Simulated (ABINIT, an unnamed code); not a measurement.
# Quasiparticle gap of Be3N2 (P6_3/mmc) in ABINIT, part 2 of 3

How does a plane-wave GW calculation on Be3N2 (P6_3/mmc) run from the first input to the gap?

ABINIT 10.8.3; PBEsol and many-body steps on it, plane waves. Known limits of the many-body steps: not at the basis limit; coarse k mesh.

So far. Step 2 (Ground state): The gap is indirect, with the least direct gap 1.31 eV higher.

## 3. Bands along the symmetry lines

Level of this step: DFT, PBEsol, plane waves, norm-conserving pseudopotentials (ABINIT).

Levels along a band path, at the cheap level, show where the edges lie and whether the meshes to come will hold them.

Input file run.abi:

```
acell 3*1.0 Angstrom
rprim 
  2.841679226310 0.000000000023 0.000000000000
  -1.420839613175 2.460966399380 0.000000000000
  0.000000000000 0.000000000000 9.746841010000
ntypat 2
znucl 4 7
natom 10
typat 1 1 1 1 1 1 2 2 2 2
xred 
  0.333333333333 0.666666666667 0.078485970000
  0.666666666667 0.333333333333 0.578485970000
  0.666666666667 0.333333333333 0.921514030000
  0.333333333333 0.666666666667 0.421514030000
  0.000000000000 0.000000000000 0.250000000000
  0.000000000000 0.000000000000 0.750000000000
  0.000000000000 0.000000000000 0.000000000000
  0.000000000000 0.000000000000 0.500000000000
  0.333333333333 0.666666666667 0.250000000000
  0.666666666667 0.333333333333 0.750000000000
pp_dirpath "pseudos"
pseudos "Be.upf, N.upf"
ecut 38
iscf -2
irdden 1
kptopt 0
nkpt 39
kpt 
  0.00000000 0.00000000 0.00000000
  0.12500000 0.00000000 0.00000000
  0.25000000 0.00000000 0.00000000
  0.37500000 0.00000000 0.00000000
  0.50000000 0.00000000 0.00000000
  0.45833333 0.08333333 0.00000000
  0.41666666 0.16666666 0.00000000
  0.37500000 0.25000000 0.00000000
  0.33333333 0.33333333 0.00000000
  0.25000000 0.25000000 0.00000000
  0.16666666 0.16666666 0.00000000
  0.08333333 0.08333333 0.00000000
  0.00000000 0.00000000 0.00000000
  0.00000000 0.00000000 0.12500000
  0.00000000 0.00000000 0.25000000
  0.00000000 0.00000000 0.37500000
  0.00000000 0.00000000 0.50000000
  0.12500000 0.00000000 0.50000000
  0.25000000 0.00000000 0.50000000
  0.37500000 0.00000000 0.50000000
  0.50000000 0.00000000 0.50000000
  0.45833333 0.08333333 0.50000000
  0.41666666 0.16666666 0.50000000
  0.37500000 0.25000000 0.50000000
  0.33333333 0.33333333 0.50000000
  0.25000000 0.25000000 0.50000000
  0.16666666 0.16666666 0.50000000
  0.08333333 0.08333333 0.50000000
  0.00000000 0.00000000 0.50000000
  0.50000000 0.00000000 0.50000000
  0.50000000 0.00000000 0.37500000
  0.50000000 0.00000000 0.25000000
  0.50000000 0.00000000 0.12500000
  0.50000000 -0.00000000 0.00000000
  0.33333333 0.33333333 0.50000000
  0.33333333 0.33333333 0.37500000
  0.33333333 0.33333333 0.25000000
  0.33333333 0.33333333 0.12500000
  0.33333333 0.33333333 0.00000000
istwfk *1
nband 29
nbdbuf 2
tolwfr 1e-08
nstep 40
prtwf 0
prtvol 0
indata_prefix "in"
outdata_prefix "out"
tmpdata_prefix "tmp"
```

Launch:

```console
$ OMP_NUM_THREADS=1 mpirun -n 4 abinit run.abi > log
```

Numbers of over 12 decimals in the logs are rounded to 6 here.

What it wrote:

```text
.Version 10.8.3 of ABINIT. v10.8.2 released Aug 2026.

 Symmetries : space group P6_3/m m c (#194); Bravais hP (primitive hexag.)
[... echo of the input left out ...]
== DATASET  1 ==================================================================
-   mpi_nproc: 4, omp_nthreads: 1 (-1 if OMP is not activated)

--- !DatasetInfo
iteration_state: {dtset: 1, }
dimensions: {natom: 10, nkpt: 39, mband: 29, nsppol: 1, nspinor: 1, nspden: 1, mpw: 5187, }
cutoff_energies: {ecut:  38.0, pawecutdg:  -1.0, }
electrons: {nelect:   4.40000000E+01, charge:   0.00000000E+00, occopt:   1.00000000E+00, tsmear:   1.00000000E-02, }

 Real(R)+Recip(G) space primitive vectors, cartesian coordinates (Bohr,Bohr^-1):
 R(1)=  5.3699955  0.0000000  0.0000000  G(1)=  0.1862199  0.1075141  0.0000000
 R(2)= -2.6849977  4.6505525  0.0000000  G(2)=  0.0000000  0.2150282  0.0000000
 R(3)=  0.0000000  0.0000000 18.4188601  G(3)=  0.0000000  0.0000000  0.0542922
 Unit cell volume ucvol=  4.5998241E+02 bohr^3
 Angles (23,13,12)=  9.00000000E+01  9.00000000E+01  1.20000000E+02 degrees

 getcut: wavevector=  0.0000  0.0000  0.0000  ngfft=  30  30 108
         ecut(hartree)=     38.000   => boxcut(ratio)=   2.01471

--- Pseudopotential description ------------------------------------------------
- Be Generated using ONCVPSP code by D. R. Hamann
-  4.00000   4.00000  180301                  znucl, zion, pspdat
12 -116133 1 -1 1358                          pspcod,pspxc,lmax,lloc,mmax
     nproj     2     2
  pspatm : epsatm=    3.86291605
         --- l  ekb(1:nproj) -->
             0   -7.966826   -2.672546
             1   -3.431835   -0.651830
 pspatm: atomic psp has been read  and splines computed

- N Generated using ONCVPSP code by D. R. Hamann
-  7.00000   5.00000  180301                  znucl, zion, pspdat
12 -116133 1 -1 1058                          pspcod,pspxc,lmax,lloc,mmax
     nproj     2     2
  pspatm : epsatm=    5.26508482
         --- l  ekb(1:nproj) -->
             0    7.464189    0.625868
[...]
pspatm: atomic psp has been read  and splines computed

--------------------------------------------------------------------------------

================================================================================
 prteigrs : about to open file out_EIG
 Non-SCF case, kpt    1 (  0.00000  0.00000  0.00000), residuals and eigenvalues=
  7.46E-09  3.80E-09  6.12E-09  4.09E-09  8.27E-09  8.23E-09  2.92E-09  2.06E-09
  2.29E-09  1.43E-09  4.23E-09  4.91E-09  2.64E-09  2.14E-09  4.92E-09  3.88E-09
  7.78E-09  2.28E-09  3.59E-09  9.78E-09  3.25E-09  2.80E-09  4.21E-09  7.17E-09
  5.28E-09  7.73E-09  9.79E-09  4.31E-05  7.78E-09
 -3.3805E+00 -3.3805E+00 -3.3800E+00 -3.3800E+00 -3.3345E+00 -3.3345E+00
 -3.9034E-01 -3.7109E-01 -3.4531E-01 -3.1131E-01 -7.0690E-02  1.4792E-02
  8.0769E-02  1.6651E-01  1.6651E-01  1.8018E-01  1.8018E-01  1.9206E-01
[...]
--- !ResultsGS
iteration_state: {dtset: 1, }
comment   : Summary of ground state results
lattice_vectors:
- [  5.3699955,   0.0000000,   0.0000000, ]
- [ -2.6849977,   4.6505525,   0.0000000, ]
- [  0.0000000,   0.0000000,  18.4188601, ]
lattice_lengths: [   5.37000,    5.37000,   18.41886, ]
lattice_angles: [ 90.000,  90.000, 120.000, ] # degrees, (23, 13, 12)
lattice_volume:   4.5998241E+02
convergence: {deltae:  0.000E+00, res2:  0.000E+00, residm:  9.997E-09, diffor:  0.000E+00, }
etotal    :  -1.25056710E+02
entropy   :   0.00000000E+00
fermie    :   2.09964007E-01
cartesian_stress_tensor: null
pressure_GPa: null
xred      :
- [  3.3333E-01,   6.6667E-01,   7.8486E-02, Be]
- [  6.6667E-01,   3.3333E-01,   5.7849E-01, Be]
- [  6.6667E-01,   3.3333E-01,   9.2151E-01, Be]
- [  3.3333E-01,   6.6667E-01,   4.2151E-01, Be]
- [  0.0000E+00,   0.0000E+00,   2.5000E-01, Be]
- [  0.0000E+00,   0.0000E+00,   7.5000E-01, Be]
- [  0.0000E+00,   0.0000E+00,  -1.3878E-17,  N]
- [  0.0000E+00,   0.0000E+00,   5.0000E-01,  N]
- [  3.3333E-01,   6.6667E-01,   2.5000E-01,  N]
- [  6.6667E-01,   3.3333E-01,   7.5000E-01,  N]
cartesian_forces: null
force_length_stats: {min: null, max: null, mean: null, }

 Integrated electronic density in atomic spheres:
 ------------------------------------------------
 Atom  Sphere_radius  Integrated_density
[...]
================================================================================

 ----iterations are completed or convergence reached----

 Mean square residual over all n,k,spin=   47.121E-10; max=  99.973E-10
 reduced coordinates (array xred) for   10 atoms
[...]
0.333333333333      0.666666666667      0.250000000000
       0.666666666667      0.333333333333      0.750000000000

 cartesian coordinates (angstrom) at end:
    1     -1.333e-11     1.640644     0.764990
    2      1.420840     0.820322     5.638411
    3      1.420840     0.820322     8.981851
[...]
9     -1.333e-11     1.640644     2.436710
   10      1.420840     0.820322     7.310131
 length scales=  1.889726125908  1.889726125908  1.889726125908 bohr
              =  1.000000000000  1.000000000000  1.000000000000 angstroms
 prteigrs : about to open file out_EIG
 Eigenvalues (hartree) for nkpt=  39  k points:
 kpt#   1, nband= 29, wtk=  1.00000, kpt=  0.0000  0.0000  0.0000 (reduced coord)
[...]
kpt#   2, nband= 29, wtk=  1.00000, kpt=  0.1250  0.0000  0.0000 (reduced coord)
[...]
kpt#   3, nband= 29, wtk=  1.00000, kpt=  0.2500  0.0000  0.0000 (reduced coord)
[...]
kpt#  38, nband= 29, wtk=  1.00000, kpt=  0.3333  0.3333  0.1250 (reduced coord)
[...]
0.43567    0.51004    0.51004    0.51499    0.63208
 kpt#  39, nband= 29, wtk=  1.00000, kpt=  0.3333  0.3333  0.0000 (reduced coord)
[...]
-0.27908   -0.27908   -0.02982   -0.02982   -0.01033   -0.01033    0.02332    0.05313
   0.05313    0.08542    0.08595    0.09628    0.09628    0.18859    0.40281    0.43720
   0.43720    0.50739    0.50739    0.52202    0.62425

== END DATASET(S) ==============================================================
================================================================================

 -outvars: echo values of variables after computation  --------
            nband          29
             nkpt          39
          spgroup         194
 [... the other variables as echoed above ...]

 Calculation completed.
```

Numbers from this step:

```
gap                        : 3.248 eV
k of the valence top       : 0, 0, 0
k of the conduction bottom : 0.5, 0, 0
least direct gap           : 4.645 eV
```

The gap is 3.248 eV, −0.163 eV from the run before at this level.

Electronic bands along the path, in eV, zero at the top of the highest filled band:

```
    point  band 19  band 20  band 21  band 22  band 23  band 24  band 25  band 26
        Γ    -0.49    -0.40     0.00     0.00     6.09     7.08     7.72     8.41
        M    -2.23    -2.05    -1.44    -1.40     3.25     5.05     7.30     7.48
        K    -3.37    -3.09    -3.09    -0.58     5.25     6.18     6.18     8.09
        Γ    -0.49    -0.40     0.00     0.00     6.09     7.08     7.72     8.41
        A    -0.19    -0.19    -0.19    -0.19     6.74     6.74     8.03     8.03
        L    -2.06    -2.06    -1.74    -1.74     4.41     4.41     6.93     6.93
        H    -3.01    -3.01    -1.66    -1.66     5.94     5.94     6.67     6.67
        A    -0.19    -0.19    -0.19    -0.19     6.74     6.74     8.03     8.03
jump to L    -2.06    -2.06    -1.74    -1.74     4.41     4.41     6.93     6.93
        M    -2.23    -2.05    -1.44    -1.40     3.25     5.05     7.30     7.48
jump to H    -3.01    -3.01    -1.66    -1.66     5.94     5.94     6.67     6.67
        K    -3.37    -3.09    -3.09    -0.58     5.25     6.18     6.18     8.09
```

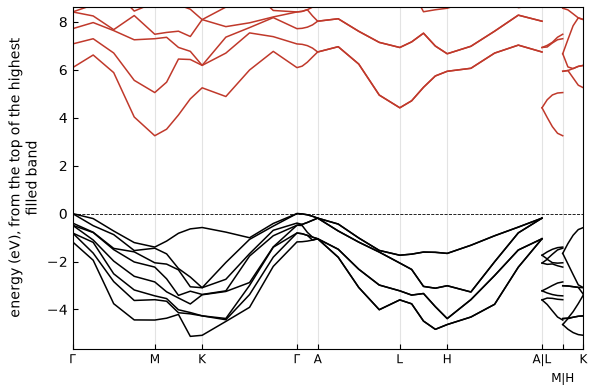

Electronic bands along the path; lines of filled and empty bands in two colours.

## 4. Empty states on the mesh, 3×3×1 mesh, 247 bands

The sums over transitions need many empty states on a uniform mesh; this step solves for them.

Input file run.abi:

```
acell 3*1.0 Angstrom
rprim 
  2.841679226310 0.000000000023 0.000000000000
  -1.420839613175 2.460966399380 0.000000000000
  0.000000000000 0.000000000000 9.746841010000
ntypat 2
znucl 4 7
natom 10
typat 1 1 1 1 1 1 2 2 2 2
xred 
  0.333333333333 0.666666666667 0.078485970000
  0.666666666667 0.333333333333 0.578485970000
  0.666666666667 0.333333333333 0.921514030000
  0.333333333333 0.666666666667 0.421514030000
  0.000000000000 0.000000000000 0.250000000000
  0.000000000000 0.000000000000 0.750000000000
  0.000000000000 0.000000000000 0.000000000000
  0.000000000000 0.000000000000 0.500000000000
  0.333333333333 0.666666666667 0.250000000000
  0.666666666667 0.333333333333 0.750000000000
pp_dirpath "pseudos"
pseudos "Be.upf, N.upf"
ecut 38
ngkpt 3 3 1
nshiftk 1
shiftk 0 0 0
kptopt 1
chksymbreak 0
iscf -2
irdden 1
istwfk *1
nband 247
nbdbuf 22
tolwfr 1e-09
nstep 60
prtvol 0
indata_prefix "in"
outdata_prefix "out"
tmpdata_prefix "tmp"
```

What it wrote:

```text
.Version 10.8.3 of ABINIT. v10.8.2 released Aug 2026.

 Symmetries : space group P6_3/m m c (#194); Bravais hP (primitive hexag.)
[... echo of the input left out ...]
== DATASET  1 ==================================================================
-   mpi_nproc: 4, omp_nthreads: 1 (-1 if OMP is not activated)
-    --> not optimal distribution: autoparal keyword recommended in input file <--

--- !DatasetInfo
iteration_state: {dtset: 1, }
dimensions: {natom: 10, nkpt: 3, mband: 247, nsppol: 1, nspinor: 1, nspden: 1, mpw: 5169, }
cutoff_energies: {ecut:  38.0, pawecutdg:  -1.0, }
electrons: {nelect:   4.40000000E+01, charge:   0.00000000E+00, occopt:   1.00000000E+00, tsmear:   1.00000000E-02, }

 Real(R)+Recip(G) space primitive vectors, cartesian coordinates (Bohr,Bohr^-1):
 R(1)=  5.3699955  0.0000000  0.0000000  G(1)=  0.1862199  0.1075141  0.0000000
 R(2)= -2.6849977  4.6505525  0.0000000  G(2)=  0.0000000  0.2150282  0.0000000
 R(3)=  0.0000000  0.0000000 18.4188601  G(3)=  0.0000000  0.0000000  0.0542922
 Unit cell volume ucvol=  4.5998241E+02 bohr^3
 Angles (23,13,12)=  9.00000000E+01  9.00000000E+01  1.20000000E+02 degrees

 getcut: wavevector=  0.0000  0.0000  0.0000  ngfft=  30  30 108
         ecut(hartree)=     38.000   => boxcut(ratio)=   2.01471

--- Pseudopotential description ------------------------------------------------
- Be Generated using ONCVPSP code by D. R. Hamann
-  4.00000   4.00000  180301                  znucl, zion, pspdat
12 -116133 1 -1 1358                          pspcod,pspxc,lmax,lloc,mmax
     nproj     2     2
  pspatm : epsatm=    3.86291605
         --- l  ekb(1:nproj) -->
             0   -7.966826   -2.672546
             1   -3.431835   -0.651830
 pspatm: atomic psp has been read  and splines computed

- N Generated using ONCVPSP code by D. R. Hamann
-  7.00000   5.00000  180301                  znucl, zion, pspdat
12 -116133 1 -1 1058                          pspcod,pspxc,lmax,lloc,mmax
     nproj     2     2
  pspatm : epsatm=    5.26508482
         --- l  ekb(1:nproj) -->
             0    7.464189    0.625868
[...]
pspatm: atomic psp has been read  and splines computed

--------------------------------------------------------------------------------

================================================================================
 prteigrs : about to open file out_EIG
 Non-SCF case, kpt    1 (  0.00000  0.00000  0.00000), residuals and eigenvalues=
  7.39E-10  7.60E-10  7.46E-10  6.26E-10  4.75E-10  6.91E-11  4.58E-10  5.02E-10
  7.78E-10  8.08E-10  8.13E-10  3.57E-11  3.93E-11  4.02E-11  1.13E-10  9.24E-11
  8.19E-11  6.74E-11  8.53E-11  9.27E-11  7.04E-11  7.15E-11  3.35E-11  7.90E-10
[...]
1.02E-04  1.97E-04  2.53E-05  8.76E-05  1.20E-05  1.68E-03  1.35E-03
 -3.3805E+00 -3.3805E+00 -3.3800E+00 -3.3800E+00 -3.3345E+00 -3.3345E+00
 -3.9034E-01 -3.7109E-01 -3.4531E-01 -3.1131E-01 -7.0690E-02  1.4792E-02
  8.0769E-02  1.6651E-01  1.6651E-01  1.8018E-01  1.8018E-01  1.9206E-01
[...]
4.2194E+00  4.2332E+00  4.2332E+00  4.2705E+00  4.2705E+00  4.2839E+00
  4.2841E+00  4.2890E+00  4.2984E+00  4.2985E+00  4.3006E+00  4.3029E+00
  4.3460E+00
 prteigrs : prtvol=0 or 1, do not print more k-points.

--- !ResultsGS
iteration_state: {dtset: 1, }
comment   : Summary of ground state results
lattice_vectors:
- [  5.3699955,   0.0000000,   0.0000000, ]
- [ -2.6849977,   4.6505525,   0.0000000, ]
- [  0.0000000,   0.0000000,  18.4188601, ]
lattice_lengths: [   5.37000,    5.37000,   18.41886, ]
lattice_angles: [ 90.000,  90.000, 120.000, ] # degrees, (23, 13, 12)
lattice_volume:   4.5998241E+02
convergence: {deltae:  0.000E+00, res2:  0.000E+00, residm:  9.936E-10, diffor:  0.000E+00, }
etotal    :  -1.25056710E+02
entropy   :   0.00000000E+00
fermie    :   2.09964007E-01
cartesian_stress_tensor: null
pressure_GPa: null
xred      :
- [  3.3333E-01,   6.6667E-01,   7.8486E-02, Be]
- [  6.6667E-01,   3.3333E-01,   5.7849E-01, Be]
- [  6.6667E-01,   3.3333E-01,   9.2151E-01, Be]
- [  3.3333E-01,   6.6667E-01,   4.2151E-01, Be]
- [  0.0000E+00,   0.0000E+00,   2.5000E-01, Be]
- [  0.0000E+00,   0.0000E+00,   7.5000E-01, Be]
- [  0.0000E+00,   0.0000E+00,  -1.3878E-17,  N]
- [  0.0000E+00,   0.0000E+00,   5.0000E-01,  N]
- [  3.3333E-01,   6.6667E-01,   2.5000E-01,  N]
- [  6.6667E-01,   3.3333E-01,   7.5000E-01,  N]
cartesian_forces: null
force_length_stats: {min: null, max: null, mean: null, }

 Integrated electronic density in atomic spheres:
 ------------------------------------------------
 Atom  Sphere_radius  Integrated_density
[...]
================================================================================

 ----iterations are completed or convergence reached----

 Mean square residual over all n,k,spin=   31.770E-11; max=  99.356E-11
 reduced coordinates (array xred) for   10 atoms
[...]
0.333333333333      0.666666666667      0.250000000000
       0.666666666667      0.333333333333      0.750000000000

 cartesian coordinates (angstrom) at end:
    1     -1.333e-11     1.640644     0.764990
    2      1.420840     0.820322     5.638411
    3      1.420840     0.820322     8.981851
[...]
9     -1.333e-11     1.640644     2.436710
   10      1.420840     0.820322     7.310131
 length scales=  1.889726125908  1.889726125908  1.889726125908 bohr
              =  1.000000000000  1.000000000000  1.000000000000 angstroms
 prteigrs : about to open file out_EIG
 Eigenvalues (hartree) for nkpt=   3  k points:
 kpt#   1, nband=247, wtk=  0.11111, kpt=  0.0000  0.0000  0.0000 (reduced coord)
[...]
4.08115    4.10535    4.10535    4.11637    4.13646    4.13646    4.15431    4.15431
   4.18794    4.18794    4.21944    4.23318    4.23318    4.27045    4.27054    4.28392
   4.28410    4.28899    4.29836    4.29846    4.30062    4.30286    4.34596
 prteigrs : prtvol=0 or 1, do not print more k-points.

== END DATASET(S) ==============================================================
================================================================================

 -outvars: echo values of variables after computation  --------
            nband         247
             nkpt           3
          spgroup         194
 [... the other variables as echoed above ...]

 Calculation completed.
```

Numbers from this step:

```yaml
gap: 4.575 eV
k_of_the_valence_top: 0, 0, 0
k_of_the_conduction_bottom: 0.3333, 0, 0
least_direct_gap: 5.649 eV
k_points_computed: 3
lowest_point_of_the_top_converged_band_above_the_valence_top: 105.3404 eV
```

On this mesh the gap is 4.575 eV. The earlier step found 3.410 eV, so this mesh misses an edge.

(Continued in part 3 of 3.)

[Paths, hosts, dates, memory and timing lines, banners, echoed tables and standing remarks are left out of the program output.]

[Logs are printed without paths, hosts, clocks, repeated set-up lines and the standing remarks that a program may print on its own settings, such as how far it seeks lower states.]

[Runs of the session that timed out or met a known fault of the program may be left out.]

[Hosts, paths, dates, database ids (printed as entryN), source tags and the programs' standing remarks are cut or masked in the printed files.]

[G0W0 gaps are taken among the corrected bands and points alone; a level outside them can change the order at an edge.]

[Where the unnamed code stands beside ABINIT at settings called matched, ABINIT's density can come from a denser mesh and the files from another edition; pairs whose starting gaps differed by over 0.03 eV were left out, so agreement reads better than it is.]
